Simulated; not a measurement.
## Ni$_{3}$Si: single-point calculation

- system: Ni$_{3}$Si (Pm-3m, 4 atoms in the cell)
- method: DFT PBE, scalar-relativistic, plane waves, PAW, spin-polarised

The structure derives from an entry of the Crystallography Open Database. Figures and captions count atoms from 1; the log counts them from 0 in places.

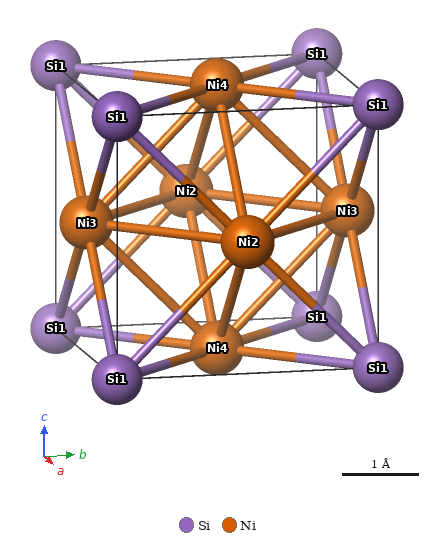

Figure 1. The structure as given in the input (ball-and-stick view of the cell of the calculation, seen slightly off an axis; atoms are numbered from 1 in the order of the input). An atom can appear more than once, as a periodic image.

**Input**
```yaml
crystal:
  lattice:
    - [3.5511, 0.0, 0.0]
    - [0.0, 3.5511, 0.0]
    - [0.0, 0.0, 3.5511]
  atoms:
    - { symbol: Si, position: [0.0, 0.0, 0.0] }
    - { symbol: Ni, position: [0.0, 0.5, 0.5], spin: 2.0 }
    - { symbol: Ni, position: [0.5, 0.0, 0.5], spin: 2.0 }
    - { symbol: Ni, position: [0.5, 0.5, 0.0], spin: 2.0 }
basis:
  ecutwfc: 420
kpoints:
  mp_grid: { grid: [6, 6, 6] }
hamiltonian:
  xc: pbe
scf:
  occupations: { method: gaussian, width: 0.1 }
  lower_state_search: "off"
output:
  forces: true
  stress: true
  eigenvalues: true
  populations: true
magnetization:
  spin_polarized: true
```

Launch command:
```bash
dft run input.yaml --threads 2 --pin off --max-ram 5120MiB --backend cpu --events-out ev --progress --plain --runs-dir out
```

**Log**
```
Engine: dft, x86_64-unknown-linux-gnu
Pseudopotentials: kind: paw
Pseudopotential: Si, paw, valence charge 4, recommended cutoff 420 eV (normal), Si.paw
Pseudopotential: Ni, paw, valence charge 18, recommended cutoff 420 eV (normal), Ni.paw
Functional definition: PBE
  parameter kappa = 0.804
  parameter beta = 0.06672455060314922
  exchange = pbe_x(kappa = kappa, mu = beta*pi^2/3)
  correlation = pbe_c(beta = beta)
Crystal: 4 atoms, lattice volume = 44.780 Å³
Basis set: ecut = 420 eV, 895 PW (Γ), exchange–correlation on 48×48×48 points (8 copies of the dense FFT grid, shifted against one another)
Bands: 39, of which v1, the nominal top of the filled ones, is band 29 counted from 1 (28 counted from 0)
Symmetry: 48 space group operations
Space group: Pm-3m (ITA 221), of the structure as read, at distance tolerance 3.6e-5 Å
Magnetic group: BNS 221.92 (UNI 1594), of the structure as read, at distance tolerance 3.6e-5 Å
k-points: 20 of 216
Non-local potential: Si, projectors of the file, l = 0: 2, l = 1: 2, l = 2: 2
Non-local potential: Ni, projectors of the file, l = 0: 3, l = 1: 2, l = 2: 3, l = 3: 1
PAW form: soft (Blöchl's): semilocal exchange-correlation on the pseudo side does not see the compensation charge
PAW one-centre angular grid: Si, 110 points (default); XC on 64 Gauss nodes
PAW one-centre angular grid: Ni, 590 points (default); XC on 64 Gauss nodes
Initial density: superposition of atomic densities (chi_scale 0.1, normalization cell)
Starting moments: Σ|m| = 6 μB on 3 of 4 sites
Initial wavefunctions: pseudopotential atomic-orbital guess
Functional: x = pbe(κ = 0.804, μ = 0.2195149727645171), c = pbe(β = 0.06672455060314922)
SCF iter   1: F=—  HF=-18155.566079 eV  |F-HF|=—  |Δ(HF+E_count)|=         —  Δρ=1.81e-1 (↑1.22e-1 ↓1.81e-1)  dr2=2.06e0  dr2_m=9.23e0  M=1.627 μB ∫|m|=2.289 μB  β_m=0.30  ethr=3.10e-3  ⟨swp⟩=6.2  Hψ=5739  notcnv=0
Mixer restart at iter 1: flushing history
preconditioner: auto → Kerker (q_TF=auto, 2.848 Å⁻¹)  [metal: Δε(μ)=0.086 eV  Ē_g=10.396 eV  σ=0.100 eV  W_gap=0.46  n_scr=18 (ndim 8)  ℏωp=32.4 eV  f_vac=0.000  D(μ)=2.07/eV (n_scr^D=18)]
spin=Collinear: Kerker preconditioning applied to the charge; magnetization (m = ρ↑ − ρ↓) channel mixes plain (no charge-response kernel on spin).
spin-set hold released at iteration 1 (the charge has settled, or the pull on large starting moments outlasts its swing): the magnetisation degrees of freedom join the quasi-Newton model from the next iteration; the mixer history was flushed
SCF iter   2: F=—  HF=-18155.993622 eV  |F-HF|=—  |Δ(HF+E_count)|=   4.28e-1  Δρ=1.16e-1 (↑1.06e-1 ↓1.16e-1)  dr2=5.34e-1  dr2_m=5.01e0  M=1.546 μB ∫|m|=2.176 μB  β_m=0.65  ethr=3.10e-3  ⟨swp⟩=2.0  Hψ=2122  notcnv=0  defer=137
SCF iter   3: F=—  HF=-18157.679431 eV  |F-HF|=—  |Δ(HF+E_count)|=    1.69e0  Δρ=1.35e-1 (↑2.55e-2 ↓1.35e-1)  dr2=6.69e0  dr2_m=1.42e0  M=0.393 μB ∫|m|=0.929 μB  β_m=0.51  ethr=9.21e-4  ⟨swp⟩=3.1  Hψ=3075  notcnv=0  defer=137
SCF iter   4: F=—  HF=-18156.690717 eV  |F-HF|=—  |Δ(HF+E_count)|=   9.89e-1  Δρ=2.52e-2 (↑2.52e-2 ↓1.85e-2)  dr2=2.54e-2  dr2_m=1.84e-1  M=0.305 μB ∫|m|=0.715 μB  β_m=0.75  ethr=9.21e-4  ⟨swp⟩=3.0  Hψ=3550  notcnv=0  defer=132
SCF iter   5: F=—  HF=-18156.755278 eV  |F-HF|=—  |Δ(HF+E_count)|=   6.46e-2  Δρ=8.80e-3 (↑8.80e-3 ↓7.40e-3)  dr2=5.33e-2  dr2_m=7.27e-3  M=0.128 μB ∫|m|=0.302 μB  β_m=0.88  ethr=4.38e-5  ⟨swp⟩=2.0  Hψ=2754  notcnv=0  defer=132
SCF iter   6: F=—  HF=-18156.762993 eV  |F-HF|=—  |Δ(HF+E_count)|=   7.72e-3  Δρ=4.32e-3 (↑4.32e-3 ↓1.89e-3)  dr2=2.01e-3  dr2_m=3.89e-3  M=0.078 μB ∫|m|=0.142 μB  β_m=0.87  ethr=4.38e-5  ⟨swp⟩=1.8  Hψ=2068  notcnv=0  defer=132
SCF iter   7: F=—  HF=-18156.764236 eV  |F-HF|=—  |Δ(HF+E_count)|=   1.24e-3  Δρ=1.65e-3 (↑6.21e-4 ↓1.65e-3)  dr2=7.10e-4  dr2_m=3.17e-4  M=0.031 μB ∫|m|=0.057 μB  β_m=0.93  ethr=3.46e-6  ⟨swp⟩=2.2  Hψ=2322  notcnv=0  defer=132
SCF iter   8: F=—  HF=-18156.764373 eV  |F-HF|=—  |Δ(HF+E_count)|=   1.36e-4  Δρ=5.11e-4 (↑5.11e-4 ↓4.81e-4)  dr2=3.64e-6  dr2_m=9.81e-5  M=0.011 μB ∫|m|=0.019 μB  β_m=0.97  ethr=1.22e-6  ⟨swp⟩=2.0  Hψ=2067  notcnv=0  defer=132
SCF iter   9: F=—  HF=-18156.764404 eV  |F-HF|=—  |Δ(HF+E_count)|=   3.12e-5  Δρ=2.05e-4 (↑2.05e-4 ↓1.21e-4)  dr2=3.69e-5  dr2_m=1.36e-6  M=0.002 μB ∫|m|=0.003 μB  β_m=0.98  ethr=6.28e-9  ⟨swp⟩=2.3  Hψ=2663  notcnv=0  defer=132
SCF iter  10: F=—  HF=-18156.764396 eV  |F-HF|=—  |Δ(HF+E_count)|=   7.82e-6  Δρ=1.52e-4 (↑1.20e-4 ↓1.52e-4)  dr2=8.81e-7  dr2_m=7.24e-6  M=-0.004 μB ∫|m|=0.007 μB  β_m=0.89  ethr=6.28e-9  ⟨swp⟩=2.1  Hψ=2352  notcnv=0  defer=132
SCF iter  11: F=—  HF=-18156.764399 eV  |F-HF|=—  |Δ(HF+E_count)|=   2.86e-6  Δρ=3.92e-5 (↑3.92e-5 ↓2.14e-5)  dr2=1.37e-7  dr2_m=3.65e-7  M=-0.001 μB ∫|m|=0.002 μB  β_m=0.94  ethr=1.52e-9  ⟨swp⟩=2.0  Hψ=2324  notcnv=0  defer=132
iter 12 did not close the SCF: its close was put off for a magnetic moment that had not settled (scf_convergence_deferred on its scf_iter line)
SCF iter  12: F=-18156.764399 eV  HF=-18156.764399 eV  |F-HF|=2.27e-9  |Δ(HF+E_count)|=   1.72e-7  Δρ=3.34e-6 (↑2.44e-6 ↓3.34e-6)  dr2=5.48e-9  dr2_m=2.64e-9  M=0.000 μB ∫|m|=0.000 μB  β_m=0.97  ethr=1.72e-10  ⟨swp⟩=9.6  Hψ=7067  notcnv=0
iter 13 did not close the SCF: its close was put off for a magnetic moment that had not settled (scf_convergence_deferred on its scf_iter line)
SCF iter  13: F=-18156.764399 eV  HF=-18156.764399 eV  |F-HF|=1.06e-10  |Δ(HF+E_count)|=  1.09e-10  Δρ=8.29e-7 (↑8.29e-7 ↓6.16e-7)  dr2=2.49e-10  dr2_m=1.69e-10  M=0.000 μB ∫|m|=0.000 μB  β_m=0.99  ethr=9.45e-12  ⟨swp⟩=2.0  Hψ=4106  notcnv=0
SCF iter  14: F=-18156.764399 eV  HF=-18156.764399 eV  |F-HF|=3.64e-12  |Δ(HF+E_count)|=  7.28e-12  Δρ=1.01e-7 (↑6.92e-8 ↓1.01e-7)  dr2=6.95e-12  dr2_m=5.26e-13  M=0.000 μB ∫|m|=0.000 μB  ethr=1.00e-12  ⟨swp⟩=1.0  Hψ=3589  notcnv=0
WARN: the starting moments were not kept: the SCF closed with an absolute magnetisation of 8.8e-7 μB, where they sum to 6 μB in size (3 sites). That is at most 0.1 of that sum. Measured as dr2_m measures the in/out step, that magnetisation stands 5.6e-13 eV from none, at or under the dr2_threshold of 1.0e-7 eV: it is no larger than a step whose dr2_m would equal this threshold. The system may hold no moment; this SCF shows only that its start led to no more than that. To try another start: raise the starting moments (crystal.atoms[].spin, magnetization.per_species, magnetization.initial_magnetization, or on a non-collinear deck that types none of these the spinor_matrix: blocks that start its atoms; where the total moment is fixed, keep their sum and leave initial_magnetization as it is; typed ones take the place of any that the run laid by itself, positive ones on a crystal's lanthanoids without a Hubbard term where scf.initial_density.shell_occupations: [] is typed) or, if the notice of its spin-set hold's release reads "site moments contracting" or "site moments show no strong build", lengthen the hold (scf.mixing.spin_hold: { on: { confirm: 4 } }). Each may lead to a state that holds a moment. A second SCF, from the converged charge density, with the starting moments and any scf.initial_density.shell_occupations laid on it anew, would have followed, and was not run: the deck does not ask for one (magnetization.retry_lost_moments is false, the default). To let it run, set magnetization.retry_lost_moments: true and run the deck again, where that key's refused combinations let it; where memory then withholds it, that run's warning says so.
SCF 1 converged in 14 iterations: F = -18156.764399 eV  dr2 = 6.95e-12
  greatest PAW one-centre occupation: 1.001 electrons in one spin orbital (limit 2), on the Ni atom at site 2 (counted from 0), in its partial waves of l = 1
```

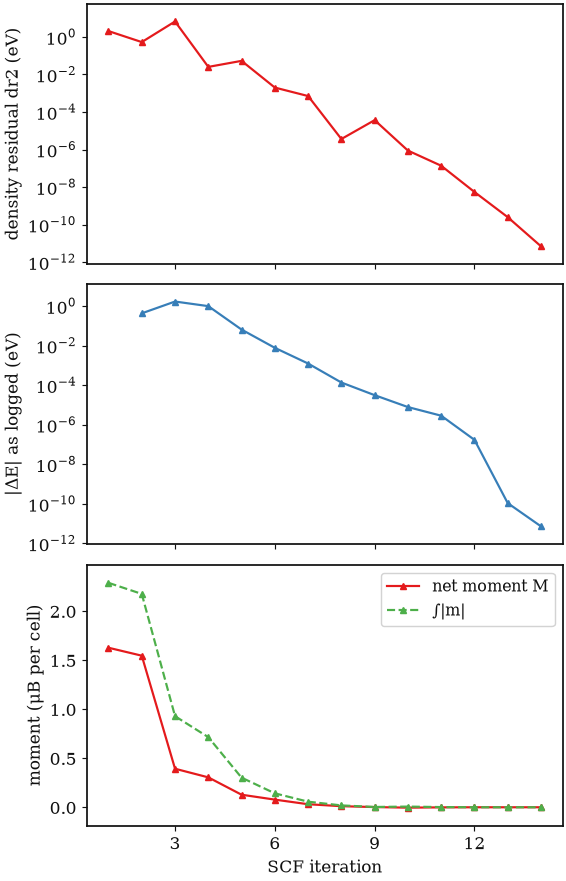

Figure 2. Convergence of the self-consistent field: density residual dr2, size of the energy change and magnetic moment against the SCF iteration. The residual falls unevenly and jumps up by a factor of two or more 3 times on the way down. The net moment goes from 1.6 to 0.0 μB per cell, and ∫|m| falls to zero.

```
SCF converged after 14 iterations
Magnetization: 0.0000 μB (29.0000 up, 29.0000 down)
Absolute magnetization: 0.0000 μB (∫|ρ↑−ρ↓|, with the PAW one-centre terms)
Spin contamination: 0.0000 ħ² per cell (⟨S²⟩ above its minimum at these occupations)
Per-site moments (μB) at R_I (Å): [(4.087541027993252e-8, 1.035790342402014), (2.3412131022045186e-7, 1.035790342402014), (2.3412130969409444e-7, 1.035790342402014), (2.3412131048425773e-7, 1.035790342402014)]
Free energy (F): -18156.764399 eV
Harris-Foulkes:  -18156.764399 eV  (|F-HF|=3.64e-12)
Internal energy: -18156.755433 eV  (E = F + TS)
E sigma→0 (E₀):  -18156.759916 eV
Entropy (-TS):   -0.008966 eV (-2.242 meV/atom)
Fermi energy:    16.708990 eV
--- Per-component energies (eV) ---
  E_band       = -885.878164
  E_kinetic    = 892.576684
  E_local      = -11802.698038  (includes V_loc(G=0)·N_el)
  E_nonlocal   = 1933.057805
  E_hartree    = 5026.684257
  E_xc         = -311.556725
  E_vxc        = -377.568342  (∫ρ·V_xc dr)
  E_paw        = -5405.065683  (= ΣΔE_a)
  E_vpaw       = -1584.616242  (= ΣTr[D̂ρ^β])
  E_aug_tail   = 0.001398  (compensation charges beyond the density's cutoff)
  E_ewald      = -8489.755131
  E_smearing   = -0.008966  (= −TS)
  E_closure    = -0.000000  (closes the sum)
  Σ components = -18156.764399   (vs F -18156.764399, Δ=0.00e0)
--- Forces (eV/Å), atoms counted from 1 ---
  atom   1  Si    -0.00000000     0.00000000     0.00000000
  atom   2  Ni     0.00000000    -0.00000000    -0.00000000
  atom   3  Ni     0.00000000    -0.00000000    -0.00000000
  atom   4  Ni     0.00000000    -0.00000000     0.00000000
  max |Σ_I F_I| component: 2.00e-28 eV/Å
--- Stress (GPa, compression-positive) ---
       -7.393262      -0.000000       0.000000
       -0.000000      -7.393262       0.000000
        0.000000       0.000000      -7.393262
  P = ⅓ Tr σ = -7.3933 GPa (-73.933 kbar)
--- Band table (eV; the first three rows and the last of 40) ---
  k-point 0 ↑: bands = ["-86.4100", "-86.3800", "-86.3800", "-46.8742", "-46.8742", "-46.8742", "-46.8271", "-46.8271", "-46.8271", "-46.6761", "-46.6761", "-46.6761", "5.0037", "12.0033", "12.8306", "12.8306", "13.3294", "13.3294", "13.3294", "15.2282", "15.2282", "15.2282", "15.8000", "15.8000", "15.8000", "16.1048", "16.1048", "16.4184", "16.7275", "16.7275", "16.7275", "21.1358", "22.8108", "22.8108", "26.9114", "26.9114", "26.9114", "30.3500", "30.3500"]
  k-point 1 ↑: bands = ["-86.4083", "-86.3818", "-86.3800", "-46.8700", "-46.8700", "-46.8686", "-46.8285", "-46.8285", "-46.8275", "-46.6824", "-46.6788", "-46.6788", "5.3161", "11.8866", "12.4815", "13.0471", "13.2920", "13.2920", "13.4170", "14.8013", "14.8013", "15.1334", "15.1534", "15.9281", "15.9281", "16.0448", "16.1064", "16.2947", "16.7278", "17.3299", "17.3299", "21.5812", "22.7628", "23.8662", "25.8243", "25.8243", "26.3257", "29.1450", "29.1499"]
  k-point 2 ↑: bands = ["-86.4037", "-86.3863", "-86.3800", "-46.8599", "-46.8599", "-46.8562", "-46.8329", "-46.8329", "-46.8282", "-46.6965", "-46.6845", "-46.6845", "6.1840", "10.3409", "12.7402", "13.1692", "13.1692", "13.5842", "13.6307", "14.5865", "14.5865", "14.8413", "14.9050", "15.6496", "15.6496", "15.7057", "15.8927", "16.1635", "16.7285", "18.8130", "18.8130", "21.6178", "22.6418", "23.4740", "23.4740", "24.3858", "27.5387", "28.0786", "30.2417"]
  k-point 19 ↓: bands = ["-86.3899", "-86.3899", "-86.3899", "-46.8967", "-46.8967", "-46.8967", "-46.8188", "-46.7803", "-46.7803", "-46.7803", "-46.6465", "-46.6465", "8.7116", "12.5880", "12.5880", "12.5880", "13.0626", "13.0626", "13.0626", "14.6005", "14.6005", "14.6005", "15.3239", "15.3239", "15.3239", "15.5222", "15.5222", "16.2810", "16.5024", "16.5024", "16.5024", "17.7495", "20.5162", "20.5162", "20.5162", "32.8832", "32.8832", "33.1330", "33.1330"]
--- Löwdin populations: 4 sites ---
  site symbol       q [e]    m [muB]
     0     Si      4.4183     0.0000
     1     Ni     17.6315     0.0000
     2     Ni     17.6315     0.0000
     3     Ni     17.6315     0.0000
  spilling = 0.011849 (of n_electrons = 58.000000)
```

**File populations.tsv**
```
# site	symbol	l	j	q_up	q_dn
# orbitals = lowdin
# n_electrons = 58.000000
# spilling = 0.011849
0	Si	0_3S	-	0.738989	0.738989
0	Si	1_3P	-	1.470170	1.470170
1	Ni	0_3S	-	0.996577	0.996577
1	Ni	0_4S	-	0.370588	0.370588
1	Ni	1_3P	-	2.998315	2.998315
1	Ni	2_3D	-	4.450264	4.450264
2	Ni	0_3S	-	0.996577	0.996577
2	Ni	0_4S	-	0.370588	0.370588
2	Ni	1_3P	-	2.998315	2.998315
2	Ni	2_3D	-	4.450264	4.450264
3	Ni	0_3S	-	0.996577	0.996577
3	Ni	0_4S	-	0.370588	0.370588
3	Ni	1_3P	-	2.998315	2.998315
3	Ni	2_3D	-	4.450264	4.450264
```

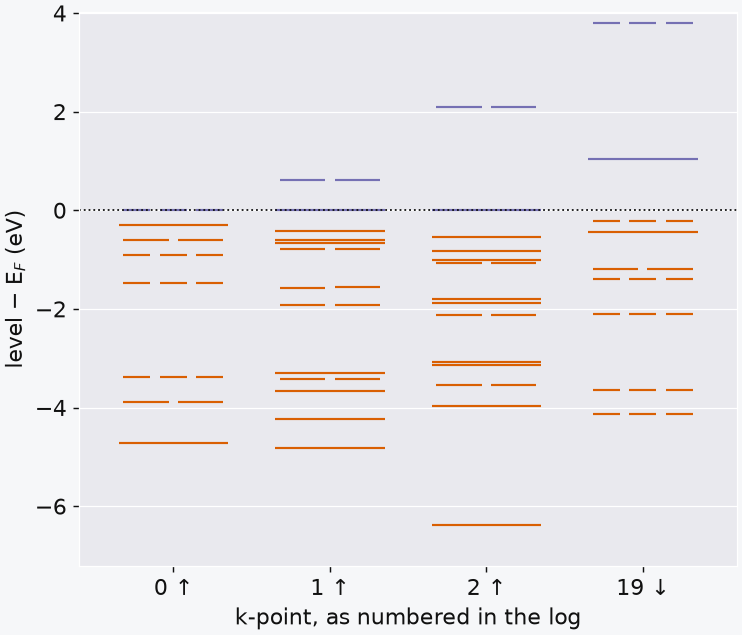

Figure 3. Kohn–Sham levels near the Fermi level (dotted) at the few k-points that the log prints; levels within 0.02 eV of each other stand side by side. The system is metallic on the full mesh.

**Summary**

- outcome: converged
- space group (tolerance 0.01 Å): Pm-3m (221)
- electrons treated: 58
- free energy: −18156.7644 eV
- Fermi energy: 16.709 eV
- gap on the k-point mesh: none (metallic)
- net moment of the cell: 0.00 μB
- integrated absolute moment: 0.00 μB
- pressure: −7.39 GPa
- largest force (length of the vector): under 0.001 eV/Å
- hardware: 2 threads of Intel Xeon (Granite Rapids), 32 GiB of memory available, shared host
- wall time: 1.9 s (CPU time 3.4 s)
- peak memory: 0.39 GiB

**Remarks**

Warnings of the run: some starting moments were not kept. The cell is under a tension of 7.4 GPa at this level, so it is not at its equilibrium volume.
